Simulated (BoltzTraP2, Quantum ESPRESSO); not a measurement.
# Strain and the band edges of BP

Aim: how do the band edges of BP move and split under small strains?

Program: Quantum ESPRESSO 7.5. Level of theory: DFT LDA, scalar-relativistic, plane waves, PseudoDojo norm-conserving pseudopotentials. Results are calculated unless marked as measured.

### 1. Starting point

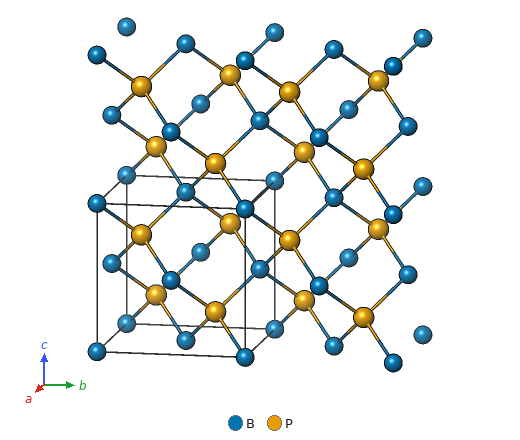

Start, viewed slightly off an axis; boron blue, phosphorus orange. 1×2×2 cells are drawn. This picture shows the conventional cell, with its axes. Bonds to atoms that aren't drawn are left out. Some periodic images of atoms are drawn too.

### 2. Ground state

The self-consistent density of the unstrained cell, on which its band runs build.

The input, scf.in:

```
&control
   calculation = 'scf'
   prefix = 'x'
   outdir = './tmp'
   pseudo_dir = './pseudo'
   tprnfor = .true.
   tstress = .true.
/
&system
   ibrav = 0
   nat = 2
   ntyp = 2
   ecutwfc = 76.0
   occupations = 'fixed'
   nbnd = 6
/
&electrons
   conv_thr = 1.0d-12
   mixing_beta = 0.7
   electron_maxstep = 100
/
ATOMIC_SPECIES
 B      10.8100  B.upf
 P      30.9738  P.upf
CELL_PARAMETERS angstrom
     0.000000000    2.269000000    2.269000000
     2.269000000    0.000000000    2.269000000
     2.269000000    2.269000000    0.000000000
ATOMIC_POSITIONS crystal
 B      0.000000000   0.000000000   0.000000000
 P      0.750000000   0.750000000   0.750000000
K_POINTS automatic
 10 10 10 0 0 0
```

The run is started by

```sh
OMP_NUM_THREADS=1 mpirun -n 8 pw.x -nk 8 -in scf.in > scf.out
```

The program printed:

```text
Program PWSCF v.7.5

     This program is part of the open-source Quantum ESPRESSO suite
     for quantum simulation of materials; please cite
         "P. Giannozzi et al., J. Phys.:Condens. Matter 21 395502 (2009);
         "P. Giannozzi et al., J. Phys.:Condens. Matter 29 465901 (2017);
         "P. Giannozzi et al., J. Chem. Phys. 152 154105 (2020);
     in publications or presentations arising from this work. More details at

     Message from routine setup:
[...]
Total force =     0.000000     Total SCF correction =     0.000000

     Computing stress (Cartesian axis) and pressure

          total   stress  (Ry/bohr**3)                   (kbar)     P=      -55.92
[...]
0.00000000  -0.00038014  -0.00000000            0.00      -55.92       -0.00
   0.00000000  -0.00000000  -0.00038014            0.00       -0.00      -55.92

     Writing all to output data dir ./tmp/x.save/ :
     XML data file, charge density, pseudopotentials, collected wavefunctions

   JOB DONE.
[key lines of the parts left out:]
!    total energy              =     -19.89106297 Ry
convergence has been achieved in  11 iterations
```

It took 2.7 s on 8 MPI ranks of Arm Neoverse V1, shared host; peak memory 0.08 GiB; 21 s of CPU time.

This step gave:

- free energy: -270.6317 eV
- energy per atom: -135.3158 eV
- volume per atom: 11.68 Å³
- pressure: -5.592 GPa
- gap on the ground-state mesh: 1.201 eV

At this level the gap is 1.20 eV on the k-mesh of the self-consistent run, which can miss the band edges.

### 3. Effective masses

The curvature is taken from levels at small steps around each extremum, in 13 directions and at two step lengths.

The input, bands.in:

```
&control
  verbosity = 'high'
   calculation = 'bands'
   prefix = 'x'
   outdir = './tmp'
   pseudo_dir = './pseudo'
/
&system
  nbnd = 12
   ibrav = 0
   nat = 2
   ntyp = 2
   ecutwfc = 76.0
   occupations = 'fixed'
/
&electrons
  diago_full_acc = .true.
  diago_thr_init = 1.0d-9
   conv_thr = 1.0d-12
   mixing_beta = 0.7
   electron_maxstep = 100
/
ATOMIC_SPECIES
 B      10.8100  B.upf
 P      30.9738  P.upf
CELL_PARAMETERS angstrom
     0.000000000    2.269000000    2.269000000
     2.269000000    0.000000000    2.269000000
     2.269000000    2.269000000    0.000000000
ATOMIC_POSITIONS crystal
 B      0.000000000   0.000000000   0.000000000
 P      0.750000000   0.750000000   0.750000000
K_POINTS crystal
 106
   0.000000000  0.412210547  0.412210547 1
   0.000000000  0.426655449  0.426655449 1
   0.014444903  0.412210547  0.426655449 1
   0.014444903  0.426655449  0.412210547 1
   0.010214089  0.422424635  0.432638724 1
  -0.010214089  0.422424635  0.412210547 1
   0.010214089  0.432638724  0.422424635 1
  -0.010214089  0.412210547  0.422424635 1
      [... 98 more points cut here ...]
```

The run is started by

```sh
OMP_NUM_THREADS=1 mpirun -n 8 pw.x -nk 8 -in bands.in > bands.out
```

The program printed:

```text
[banner, memory and clock lines left out]
Program PWSCF v.7.5

     Atomic positions and unit cell read from directory:
     ./tmp/x.save/

     Message from routine setup:
     using ibrav=0 with symmetry is DISCOURAGED, use correct ibrav instead

     G-vector sticks info

     bravais-lattice index     =            0
     lattice parameter (alat)  =       6.0638  a.u.
     unit-cell volume          =     157.6631 (a.u.)^3
     number of atoms/cell      =            2
     number of atomic types    =            2
     number of electrons       =         8.00
[...]
23.6715  25.0168  27.1119  27.4915

          k = 0.5830 0.0204 0.0000 (  1749 PWs)   bands (ev):

    -2.5474   1.7440   5.0757   5.0836  10.2467  11.2013  20.0538  20.0957
    23.5279  24.8351  26.9154  27.7596

          k = 0.5830 0.0000 0.0204 (  1749 PWs)   bands (ev):

    -2.5474   1.7440   5.0757   5.0836  10.2467  11.2013  20.0538  20.0957
    23.5279  24.8351  26.9154  27.7596

     [... levels at further points cut ...]
          k = 0.0088-0.0088-0.0088 (  1807 PWs)   bands (ev):

    -6.3724   8.9964   9.0168   9.0168  12.4163  12.4163  12.4207  16.3715
    20.3029  21.0880  21.0880  24.5732

     XML data file, pseudopotentials, collected wavefunctions
```

Run time: 6.2 s. Hardware: 8 MPI ranks; peak memory 0.09 GiB.

This step gave:

```
gap                             : 1.198 eV
least direct gap at the extrema : 3.387 eV
```

Principal masses from central differences at 0.008 and 0.03 1/Å; none where several bands meet, where no mass tensor could be fitted or where the gap at the point is too small for a parabola; 0.04 and 0.08 1/Å away from Γ, where the plane-wave count jumps with k. Band extrema:

```tsv
band	point	k1	k2	k3	valleys in the zone	degeneracy	E - E_VBM (eV)	direct gap there (eV)	m1 (m_e)	m2 (m_e)	m3 (m_e)	DOS mass of one valley (m_e)	conductivity mass (m_e)	non-parabolicity (1/eV)
conduction	Γ-X 0.82	0	0.4122	0.4122	6	1	1.198	5.126	0.228	0.228	1.2	0.397	0.312	-
valence	Γ	0	0	0	1	3	0	3.387	-	-	-	-	-	-
```

The refined gap is 1.198 eV, 4 meV under the value on the ground-state mesh, which misses an extremum. The valence top is threefold here, which spin–orbit coupling would split.

### 4. Ground state of the strained cell: uniform, +1 %

Uniform scaling of the cell gives the volume potentials and the stiffness against it.

The cell differs from the one that the last finished run ended in (a 3.209 → 3.241 Å, b 3.209 → 3.241 Å, c 3.209 → 3.241 Å).

Changes to scf.in since step 2:

```diff
@@ -17,3 +17,3 @@
 &electrons
-   conv_thr = 1.0d-12
+   conv_thr = 1.0d-10
    mixing_beta = 0.7
@@ -25,5 +25,5 @@
 CELL_PARAMETERS angstrom
-     0.000000000    2.269000000    2.269000000
-     2.269000000    0.000000000    2.269000000
-     2.269000000    2.269000000    0.000000000
+     0.000000000    2.291690000    2.291690000
+     2.291690000    0.000000000    2.291690000
+     2.291690000    2.291690000    0.000000000
 ATOMIC_POSITIONS crystal
@@ -32,2 +32,2 @@
 K_POINTS automatic
- 10 10 10 0 0 0
+ 8 8 8 0 0 0
```

The run is started by

```sh
OMP_NUM_THREADS=1 mpirun -n 8 pw.x -nk 8 -in scf.in > scf.out
```

The program printed:

```text
[banner, memory and clock lines left out]
Program PWSCF v.7.5

     Message from routine setup:
     using ibrav=0 with symmetry is DISCOURAGED, use correct ibrav instead

     G-vector sticks info

     bravais-lattice index     =            0
     lattice parameter (alat)  =       6.1245  a.u.
     unit-cell volume          =     162.4405 (a.u.)^3
     number of atoms/cell      =            2
     number of atomic types    =            2
     number of electrons       =         8.00
[...]
atom    2 type  2   force =     0.00000000    0.00000000    0.00000000

     Total force =     0.000000     Total SCF correction =     0.000000

     Computing stress (Cartesian axis) and pressure

          total   stress  (Ry/bohr**3)                   (kbar)     P=      -99.01
[...]
0.00000000  -0.00067305   0.00000000            0.00      -99.01        0.00
  -0.00000000   0.00000000  -0.00067305           -0.00        0.00      -99.01

     XML data file, charge density, pseudopotentials, collected wavefunctions
[key lines of the parts left out:]
!    total energy              =     -19.88840881 Ry
convergence has been achieved in   8 iterations
```

It took 1.8 s on 8 MPI ranks; peak memory 0.22 GiB; 14 s of CPU time.

The run ends at a pressure of -9.90 GPa.

### 5. Strained cell: uniform, +1 %

The levels at the band extrema in this cell.

The input, bands.in:

```
&control
  verbosity = 'high'
   calculation = 'bands'
   prefix = 'x'
   outdir = './tmp'
   pseudo_dir = './pseudo'
/
&system
  nbnd = 12
   ibrav = 0
   nat = 2
   ntyp = 2
   ecutwfc = 76.0
   occupations = 'fixed'
/
&electrons
  diago_full_acc = .true.
  diago_thr_init = 1.0d-9
   conv_thr = 1.0d-10
   mixing_beta = 0.7
   electron_maxstep = 100
/
ATOMIC_SPECIES
 B      10.8100  B.upf
 P      30.9738  P.upf
CELL_PARAMETERS angstrom
     0.000000000    2.291690000    2.291690000
     2.291690000    0.000000000    2.291690000
     2.291690000    2.291690000    0.000000000
ATOMIC_POSITIONS crystal
 B      0.000000000   0.000000000   0.000000000
 P      0.750000000   0.750000000   0.750000000
K_POINTS crystal
 4
   0.000000000  0.412210547  0.412210547 1
   0.412210547  0.000000000  0.412210547 1
   0.412210547  0.412210547  0.000000000 1
   0.000000000  0.000000000  0.000000000 1
```

The run is started by

```sh
OMP_NUM_THREADS=1 mpirun -n 8 pw.x -nk 8 -in bands.in > bands.out
```

The program printed:

```text
[banner, memory and clock lines left out]
Program PWSCF v.7.5

     Atomic positions and unit cell read from directory:
     ./tmp/x.save/

     Message from routine setup:
     using ibrav=0 with symmetry is DISCOURAGED, use correct ibrav instead

     Message from routine divide_et_impera:
     suboptimal parallelization: some nodes have no k-points

     G-vector sticks info

     bravais-lattice index     =            0
     lattice parameter (alat)  =       6.1245  a.u.
     unit-cell volume          =     162.4405 (a.u.)^3
     number of atoms/cell      =            2
[...]
-2.7935   1.4438   4.7980   4.7980   9.8565  10.8099  19.4552  19.4552
    22.7730  24.2829  26.1181  27.0251

          k = 0.0000 0.5830-0.0000 (  1788 PWs)   bands (ev):

    -2.7935   1.4438   4.7980   4.7980   9.8565  10.8099  19.4552  19.4552
    22.7730  24.2829  26.1181  27.0251

          k =-0.0000 0.0000 0.5830 (  1788 PWs)   bands (ev):

    -2.7935   1.4438   4.7980   4.7980   9.8565  10.8099  19.4552  19.4552
    22.7730  24.2829  26.1181  27.0251

          k = 0.0000 0.0000 0.0000 (  1837 PWs)   bands (ev):

    -6.5117   8.6251   8.6251   8.6251  11.9668  11.9668  11.9668  15.5176
    19.6900  20.6217  20.6217  24.0192

     XML data file, pseudopotentials, collected wavefunctions
```

Run time: 1.1 s. Hardware: 8 MPI ranks; peak memory 0.22 GiB.

From the highest filled level of the list; bands 1 to 4 are filled. Levels at the listed points:

```tsv
k1	k2	k3	band 2 (eV)	band 3 (eV)	band 4 (eV)	band 5 (eV)	band 6 (eV)	band 7 (eV)
0	0.4122	0.4122	-7.181	-3.827	-3.827	1.231	2.185	10.83
0.4122	0	0.4122	-7.181	-3.827	-3.827	1.231	2.185	10.83
0.4122	0.4122	0	-7.181	-3.827	-3.827	1.231	2.185	10.83
0	0	0	0	0	0	3.342	3.342	3.342
```

### 6. Ground state of the strained cell: uniform, -1 %

The same strain reversed: the difference of the two runs gives the linear term.

The cell differs from the one that the last finished run ended in (a 3.241 → 3.177 Å, b 3.241 → 3.177 Å, c 3.241 → 3.177 Å).

Changes to scf.in since step 4:

```diff
@@ -25,5 +25,5 @@
 CELL_PARAMETERS angstrom
-     0.000000000    2.291690000    2.291690000
-     2.291690000    0.000000000    2.291690000
-     2.291690000    2.291690000    0.000000000
+     0.000000000    2.246310000    2.246310000
+     2.246310000    0.000000000    2.246310000
+     2.246310000    2.246310000    0.000000000
 ATOMIC_POSITIONS crystal
```

The run is started by

```sh
OMP_NUM_THREADS=1 mpirun -n 8 pw.x -nk 8 -in scf.in > scf.out
```

The program printed:

```text
[banner, memory and clock lines left out]
Program PWSCF v.7.5

     Message from routine setup:
     using ibrav=0 with symmetry is DISCOURAGED, use correct ibrav instead

     G-vector sticks info

     bravais-lattice index     =            0
     lattice parameter (alat)  =       6.0032  a.u.
     unit-cell volume          =     152.9804 (a.u.)^3
     number of atoms/cell      =            2
     number of atomic types    =            2
     number of electrons       =         8.00
[...]
atom    2 type  2   force =    -0.00000000    0.00000000    0.00000000

     Total force =     0.000000     Total SCF correction =     0.000000

     Computing stress (Cartesian axis) and pressure

          total   stress  (Ry/bohr**3)                   (kbar)     P=       -6.68
[...]
0.00000000  -0.00004540  -0.00000000            0.00       -6.68       -0.00
   0.00000000  -0.00000000  -0.00004540            0.00       -0.00       -6.68

     XML data file, charge density, pseudopotentials, collected wavefunctions
[key lines of the parts left out:]
!    total energy              =     -19.89191986 Ry
convergence has been achieved in   9 iterations
```

It took 1.9 s on 8 MPI ranks; peak memory 0.22 GiB.

The run ends at a pressure of -0.67 GPa.

### 7. Strained cell: uniform, -1 %

Changes to bands.in since step 5:

```diff
@@ -26,5 +26,5 @@
 CELL_PARAMETERS angstrom
-     0.000000000    2.291690000    2.291690000
-     2.291690000    0.000000000    2.291690000
-     2.291690000    2.291690000    0.000000000
+     0.000000000    2.246310000    2.246310000
+     2.246310000    0.000000000    2.246310000
+     2.246310000    2.246310000    0.000000000
 ATOMIC_POSITIONS crystal
```

The run is started by

```sh
OMP_NUM_THREADS=1 mpirun -n 8 pw.x -nk 8 -in bands.in > bands.out
```

The program printed:

```text
[banner, memory and clock lines left out]
Program PWSCF v.7.5

     Atomic positions and unit cell read from directory:
     ./tmp/x.save/

     Message from routine setup:
     using ibrav=0 with symmetry is DISCOURAGED, use correct ibrav instead

     Message from routine divide_et_impera:
     suboptimal parallelization: some nodes have no k-points

     G-vector sticks info

     bravais-lattice index     =            0
     lattice parameter (alat)  =       6.0032  a.u.
     unit-cell volume          =     152.9804 (a.u.)^3
     number of atoms/cell      =            2
[...]
-2.3000   2.0568   5.4006   5.4006  10.5948  11.5567  20.7567  20.7567
    24.3339  25.4241  27.9285  28.4728

          k = 0.0000 0.5830-0.0000 (  1712 PWs)   bands (ev):

    -2.3000   2.0568   5.4006   5.4006  10.5948  11.5567  20.7567  20.7567
    24.3339  25.4241  27.9285  28.4728

          k =-0.0000 0.0000 0.5830 (  1712 PWs)   bands (ev):

    -2.3000   2.0568   5.4006   5.4006  10.5948  11.5567  20.7567  20.7567
    24.3339  25.4241  27.9285  28.4728

          k = 0.0000 0.0000 0.0000 (  1687 PWs)   bands (ev):

    -6.2325   9.4336   9.4336   9.4336  12.8689  12.8689  12.8689  17.2366
    20.9195  21.6023  21.6023  25.1630

     XML data file, pseudopotentials, collected wavefunctions
```

It took 1.1 s on 8 MPI ranks; peak memory 0.22 GiB.

From the highest filled level of the list; bands 1 to 4 are filled. Levels at the listed points:

```tsv
k1	k2	k3	band 2 (eV)	band 3 (eV)	band 4 (eV)	band 5 (eV)	band 6 (eV)	band 7 (eV)
0	0.4122	0.4122	-7.377	-4.033	-4.033	1.161	2.123	11.32
0.4122	0	0.4122	-7.377	-4.033	-4.033	1.161	2.123	11.32
0.4122	0.4122	0	-7.377	-4.033	-4.033	1.161	2.123	11.32
0	0	0	0	0	0	3.435	3.435	3.435
```

### 8. Ground state of the strained cell: along z, +1 %

A stretch along z lowers the symmetry: it can split degenerate edges and shift valleys on the z axis against those on x and y.

The cell differs from the one that the last finished run ended in (a 3.177 → 3.225 Å, b 3.177 → 3.225 Å, c 3.177 → 3.209 Å, γ 60.0 → 59.7°).

Changes to scf.in since step 6:

```diff
@@ -25,5 +25,5 @@
 CELL_PARAMETERS angstrom
-     0.000000000    2.246310000    2.246310000
-     2.246310000    0.000000000    2.246310000
-     2.246310000    2.246310000    0.000000000
+     0.000000000    2.269000000    2.291690000
+     2.269000000    0.000000000    2.291690000
+     2.269000000    2.269000000    0.000000000
 ATOMIC_POSITIONS crystal
```

The run is started by

```sh
OMP_NUM_THREADS=1 mpirun -n 8 pw.x -nk 8 -in scf.in > scf.out
```

The program printed:

```text
[banner, memory and clock lines left out]
Program PWSCF v.7.5

     Message from routine setup:
     using ibrav=0 with symmetry is DISCOURAGED, use correct ibrav instead

     G-vector sticks info

     bravais-lattice index     =            0
     lattice parameter (alat)  =       6.0942  a.u.
     unit-cell volume          =     159.2397 (a.u.)^3
     number of atoms/cell      =            2
     number of atomic types    =            2
     number of electrons       =         8.00
[...]
atom    2 type  2   force =     0.00000000    0.00000000    0.00000000

     Total force =     0.000000     Total SCF correction =     0.000000

     Computing stress (Cartesian axis) and pressure

          total   stress  (Ry/bohr**3)                   (kbar)     P=      -70.77
[...]
-0.00000000  -0.00042049   0.00000000           -0.00      -61.86        0.00
   0.00000000  -0.00000000  -0.00060229            0.00       -0.00      -88.60

     XML data file, charge density, pseudopotentials, collected wavefunctions
[key lines of the parts left out:]
!    total energy              =     -19.89015481 Ry
convergence has been achieved in   9 iterations
```

The job ended after 2.9 s (8 MPI ranks; peak memory 0.22 GiB).

The run ends at a pressure of -7.08 GPa.

### 9. Strained cell: along z, +1 %

Changes to bands.in since step 7:

```diff
@@ -26,5 +26,5 @@
 CELL_PARAMETERS angstrom
-     0.000000000    2.246310000    2.246310000
-     2.246310000    0.000000000    2.246310000
-     2.246310000    2.246310000    0.000000000
+     0.000000000    2.269000000    2.291690000
+     2.269000000    0.000000000    2.291690000
+     2.269000000    2.269000000    0.000000000
 ATOMIC_POSITIONS crystal
```

The run is started by

```sh
OMP_NUM_THREADS=1 mpirun -n 8 pw.x -nk 8 -in bands.in > bands.out
```

The program printed:

```text
[banner, memory and clock lines left out]
Program PWSCF v.7.5

     Atomic positions and unit cell read from directory:
     ./tmp/x.save/

     Message from routine setup:
     using ibrav=0 with symmetry is DISCOURAGED, use correct ibrav instead

     Message from routine divide_et_impera:
     suboptimal parallelization: some nodes have no k-points

     G-vector sticks info

     bravais-lattice index     =            0
     lattice parameter (alat)  =       6.0942  a.u.
     unit-cell volume          =     159.2397 (a.u.)^3
     number of atoms/cell      =            2
[...]
-2.6075   1.6793   4.9515   4.9726  10.0561  11.0210  19.7548  20.0028
    23.3023  24.6441  26.7284  27.3686

          k =-0.0000 0.5859 0.0000 (  1754 PWs)   bands (ev):

    -2.6075   1.6793   4.9515   4.9726  10.0561  11.0210  19.7548  20.0028
    23.3023  24.6441  26.7284  27.3686

          k = 0.0000-0.0000 0.5801 (  1756 PWs)   bands (ev):

    -2.6799   1.5728   5.0609   5.0609  10.1830  11.1229  19.8835  19.8835
    23.2099  24.7062  26.6511  27.4555

          k = 0.0000 0.0000 0.0000 (  1809 PWs)   bands (ev):

    -6.4206   8.8246   8.9222   8.9222  12.2430  12.2430  12.2981  16.0783
    20.0908  20.8123  21.0701  24.1600

     XML data file, pseudopotentials, collected wavefunctions
```

Elapsed: 1.1 s, on 8 MPI ranks; peak memory 0.22 GiB; 8.5 s of CPU time.

From the highest filled level of the list; bands 1 to 4 are filled. Levels at the listed points:

```tsv
k1	k2	k3	band 2 (eV)	band 3 (eV)	band 4 (eV)	band 5 (eV)	band 6 (eV)	band 7 (eV)
0	0.4122	0.4122	-7.243	-3.971	-3.95	1.134	2.099	10.83
0.4122	0	0.4122	-7.243	-3.971	-3.95	1.134	2.099	10.83
0.4122	0.4122	0	-7.349	-3.861	-3.861	1.261	2.201	10.96
0	0	0	-0.0976	0	0	3.321	3.321	3.376
```

[end of part 1 of 2]

[Launcher and loader lines and one remark on files are left out of these logs.]

[Logs are printed without paths, hosts, clocks, repeated set-up lines and the standing remarks that a program may print on its own settings, such as how far it seeks lower states.]

[Hosts, paths, dates, database ids (printed as entryN), source tags and the programs' standing remarks are cut or masked in the printed files.]
